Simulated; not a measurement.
Run report: Al$_{3}$N, single-point calculation

System: Al$_{3}$N (slab, 4 atoms in the cell).
Method: DFT, PBE, plane waves, norm-conserving potentials, no spin polarisation.

The structure derives from an entry of the Crystallography Open Database. Figures and captions count atoms from 1; the log counts them from 0 in places.

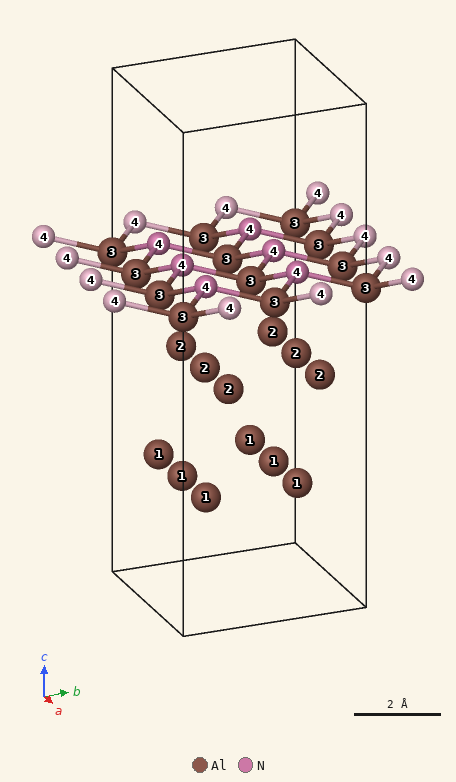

Figure 1. The input geometry (ball-and-stick view of the 3 × 2 repeat of the cell, with the vacuum cut short, seen slightly off an axis; neighbours outside the cell are drawn fainter; atoms are numbered from 1 in the order of the input).

## Input
```yaml
crystal:
  lattice:
    - [2.8571514048, 0.0, 0.0]
    - [-1.4285757024, 2.474365699, 0.0]
    - [0.0, 0.0, 20.1016425018]
  atoms:
    - { symbol: Al, position: [0.6666666667, 0.3333333333, 0.1989887145] }
    - { symbol: Al, position: [0.3333333333, 0.6666666667, 0.3134533094] }
    - { symbol: Al, position: [0.0, 0.0, 0.4279074459] }
    - { symbol: "N", position: [0.6666666667, 0.3333333333, 0.449610417] }
basis:
  ecutwfc: 420
kpoints:
  mp_grid: { grid: [14, 14, 1] }
hamiltonian:
  xc: pbe
  pseudopotentials: { kind: nc, accuracy: standard }
scf:
  occupations: { method: fermi_dirac, width: 0.1 }
output:
  forces: true
  eigenvalues: true
efield:
  axis: 3
  dipole_correction: true
  ramp_width: 0.04
```

Run as:
```bash
dft run input.yaml --threads 1 --pin off --max-ram 3072MiB --backend cpu --events-out ev --progress --plain --runs-dir out
```

## The program's output
```
Warning: basis.ecutwfc = 420 eV is below the records' recommended 1142.878222 eV, and the density's cutoff is lower with it unless basis.ecutrho_ratio is high enough to keep the records' density cutoff: compare with a run at a higher cutoff
Engine: dft, aarch64-unknown-linux-gnu
Pseudopotentials: kind: nc
Pseudopotential: Al, nc, valence charge 3, recommended cutoff 544.227725 eV (normal), Al.nc.paw (PseudoDojo's, or run here from an input of PseudoDojo's; its table is named by hamiltonian.pseudopotentials.accuracy)
Pseudopotential: N, nc, valence charge 5, recommended cutoff 1142.878222 eV (normal), N.nc.paw (PseudoDojo's, or run here from an input of PseudoDojo's; its table is named by hamiltonian.pseudopotentials.accuracy)
Functional definition: PBE
  parameter kappa = 0.804
  parameter beta = 0.06672455060314922
  exchange = pbe_x(kappa = kappa, mu = beta*pi^2/3)
  correlation = pbe_c(beta = beta)
Crystal: 4 atoms, lattice volume = 142.111 Å³
Basis set: ecut = 420 eV, 2791 PW (Γ), exchange–correlation on 40×40×270 points (8 copies of the dense FFT grid, shifted against one another)
Bands: 11, of which v1, the nominal top of the filled ones, is band 7 counted from 1 (6 counted from 0)
Symmetry: 6 space group operations
Space group: P3m1 (ITA 156), of the structure as read, at distance tolerance 5.2e-5 Å
k-points: 24 of 196 (time reversal used)
Non-local potential: Al, projectors of the file, l = 0: 2, l = 1: 2, l = 2: 2
Non-local potential: N, projectors of the file, l = 0: 2, l = 1: 2
Initial density: superposition of atomic densities (neutral atoms: chi_scale 0, normalization atom)
Initial wavefunctions: pseudopotential atomic-orbital guess
Functional: x = pbe(κ = 0.804, μ = 0.2195149727645171), c = pbe(β = 0.06672455060314922)
SCF iter   1: F=—  HF=-471.259425 eV  |F-HF|=—  |Δ(HF+E_count)|=         —  Δρ=7.53e-2  dr2=2.46e1  ethr=3.10e-3  p=0.000 e·Å  D=1.05e-5 V/Å  ΔV_dip=-0.00 eV  dr2_dipole=6.89e0  V_vac-E_F(+/−)=7.50/7.50 eV  ⟨swp⟩=8.9  Hψ=2534  notcnv=0
efield: sawtooth ramp at fractional position 0.8043 (placed from the atoms, in the widest stretch of the axis that holds none; the zero of the levels goes with the place), width 0.0400; the density the first Hamiltonian is built on has a dipole p = 0.000 e·Å; the dipole correction subtracts the counter field D = 1.05e-5 V/Å, which shifts the + side's vacuum level by -0.00 eV against the − side's; the planar-averaged density in the ramp window peaks in size at 8.5e-6 e/Å³
preconditioner: auto → LDOS  [metal: Δε(μ)=0.081 eV  Ē_g=8.995 eV  σ=0.100 eV  W_gap=0.20  n_scr=10 (ndim 8)  ℏωp=10.8 eV  f_vac=0.509  D(μ)=1.39/eV (n_scr^D=8)  β→1.0]
SCF iter   2: F=—  HF=-467.663672 eV  |F-HF|=—  |Δ(HF+E_count)|=    3.60e0  Δρ=2.87e-2  dr2=9.65e-1  ethr=3.10e-3  p=-0.014 e·Å  D=-1.72e-2 V/Å  ΔV_dip=0.35 eV  dr2_dipole=6.46e-2  V_vac-E_F(+/−)=4.61/4.26 eV  ⟨swp⟩=3.5  Hψ=974  notcnv=0
SCF iter   3: F=—  HF=-467.486779 eV  |F-HF|=—  |Δ(HF+E_count)|=   1.77e-1  Δρ=5.74e-3  dr2=9.66e-2  ethr=3.10e-3  p=-0.065 e·Å  D=-8.23e-2 V/Å  ΔV_dip=1.66 eV  dr2_dipole=2.97e-2  V_vac-E_F(+/−)=6.01/4.35 eV  ⟨swp⟩=2.7  Hψ=747  notcnv=0
SCF iter   4: F=—  HF=-467.476172 eV  |F-HF|=—  |Δ(HF+E_count)|=   1.06e-2  Δρ=1.85e-3  dr2=2.99e-3  ethr=6.90e-4  p=-0.082 e·Å  D=-1.04e-1 V/Å  ΔV_dip=2.10 eV  dr2_dipole=1.02e-4  V_vac-E_F(+/−)=6.31/4.21 eV  ⟨swp⟩=2.2  Hψ=507  notcnv=0
SCF iter   5: F=—  HF=-467.475928 eV  |F-HF|=—  |Δ(HF+E_count)|=   2.44e-4  Δρ=6.29e-4  dr2=4.29e-4  ethr=2.13e-5  p=-0.080 e·Å  D=-1.02e-1 V/Å  ΔV_dip=2.06 eV  dr2_dipole=3.74e-5  V_vac-E_F(+/−)=6.27/4.21 eV  ⟨swp⟩=2.2  Hψ=468  notcnv=0
SCF iter   6: F=—  HF=-467.475953 eV  |F-HF|=—  |Δ(HF+E_count)|=   2.46e-5  Δρ=7.35e-5  dr2=3.24e-5  ethr=3.06e-6  p=-0.081 e·Å  D=-1.03e-1 V/Å  ΔV_dip=2.06 eV  dr2_dipole=1.72e-5  V_vac-E_F(+/−)=6.28/4.22 eV  ⟨swp⟩=2.4  Hψ=453  notcnv=0
SCF iter   7: F=—  HF=-467.475914 eV  |F-HF|=—  |Δ(HF+E_count)|=   3.91e-5  Δρ=1.70e-5  dr2=2.12e-6  ethr=2.32e-7  p=-0.081 e·Å  D=-1.03e-1 V/Å  ΔV_dip=2.07 eV  dr2_dipole=1.11e-6  V_vac-E_F(+/−)=6.29/4.22 eV  ⟨swp⟩=2.5  Hψ=416  notcnv=0
SCF iter   8: F=-467.475914 eV  HF=-467.475914 eV  |F-HF|=3.30e-9  |Δ(HF+E_count)|=   6.67e-8  Δρ=3.45e-6  dr2=3.57e-8  ethr=7.14e-10  p=-0.081 e·Å  D=-1.03e-1 V/Å  ΔV_dip=2.07 eV  dr2_dipole=2.39e-9  V_vac-E_F(+/−)=6.29/4.22 eV  ⟨swp⟩=8.0  Hψ=2371  notcnv=0
SCF 1 converged in 8 iterations: F = -467.475914 eV  dr2 = 3.57e-8
SCF converged after 8 iterations
Free energy (F): -467.475914 eV
Harris-Foulkes:  -467.475914 eV  (|F-HF|=3.30e-9)
Internal energy: -467.432423 eV  (E = F + TS)
E sigma→0 (E₀):  -467.454168 eV
Entropy (-TS):   -0.043491 eV (-10.873 meV/atom)
Fermi energy:    -0.286180 eV
Dipole field:    D = -0.103036 V/Å  (p = -0.080920 e·Å, saw-weighted, corrected)
Work function:   Φ+ = 6.2897 eV   Φ− = 4.2186 eV
Levels:          The Fermi level and band energies are counted from a zero that moves with the ramp; work functions are not
--- Per-component energies (eV) ---
  E_band       = -77.251839
  E_kinetic    = 260.702533
  E_local      = -3882.639110  (includes V_loc(G=0)·N_el)
  E_nonlocal   = 14.046339
  E_hartree    = 1856.575860
  E_xc         = -173.776396
  E_vxc        = -183.617220  (∫ρ·V_xc dr)
  E_efield     = 0.004169  (sawtooth field / dipole correction)
  E_vefield    = 1.103803  (∫n·V_field dr)
  E_ewald      = 1457.654183
  E_smearing   = -0.043491  (= −TS)
  E_closure    = -0.000000  (closes the sum)
  Σ components = -467.475914   (vs F -467.475914, Δ=0.00e0)
--- Forces (eV/Å), atoms counted from 1 ---
  atom   1  Al     0.00000000     0.00000000    -0.28448260
  atom   2  Al    -0.00000000    -0.00000000    -0.70558615
  atom   3  Al     0.00000000     0.00000000     0.63889014
  atom   4  N      0.00000000     0.00000000     0.35103511
  max |Σ_I F_I| component: 1.43e-4 eV/Å
--- Band table (eV; the first three rows and the last of 24) ---
  k-point 0: bands = ["-16.2718", "-10.4989", "-7.9087", "-4.6688", "-1.7132", "-1.3180", "-1.3180", "1.7801", "3.8276", "5.2085", "5.5881"]
  k-point 1: bands = ["-16.1964", "-10.3783", "-7.7951", "-4.5662", "-1.8130", "-1.4457", "-1.3681", "1.9156", "3.9578", "5.3411", "5.6978"]
  k-point 2: bands = ["-15.9711", "-10.0174", "-7.4564", "-4.2605", "-2.5084", "-1.4935", "-1.2549", "2.2627", "4.3240", "5.6776", "5.9828"]
  k-point 23: bands = ["-14.0135", "-5.7372", "-4.8271", "-3.3708", "-3.1251", "-2.0145", "-1.3995", "-0.6229", "0.2525", "1.5025", "3.2234"]
```

## Results in brief

```tsv
quantity	value
outcome	converged
electrons treated	14
free energy	−467.4759 eV
Fermi energy	−0.286 eV
gap on the k-point mesh	none (metallic)
largest force (length of the vector)	0.706 eV/Å
hardware	1 thread of Arm Neoverse V1, 24 GiB of memory available, shared host
wall time	5 s
peak memory	0.27 GiB
```

## Notes

Settings chosen away from the usual ones: scf.occupations.method set to fermi_dirac (from gaussian); kpoints.mp_grid.grid set to [14, 14, 1] (from [9, 9, 1]); hamiltonian.pseudopotentials set to {"kind": "nc", "accuracy": "standard"}. These settings are looser than, or depart from, a standard set-up, so the numbers are not reference values for this system. Warnings of the run: the cutoff is below the recommended one.
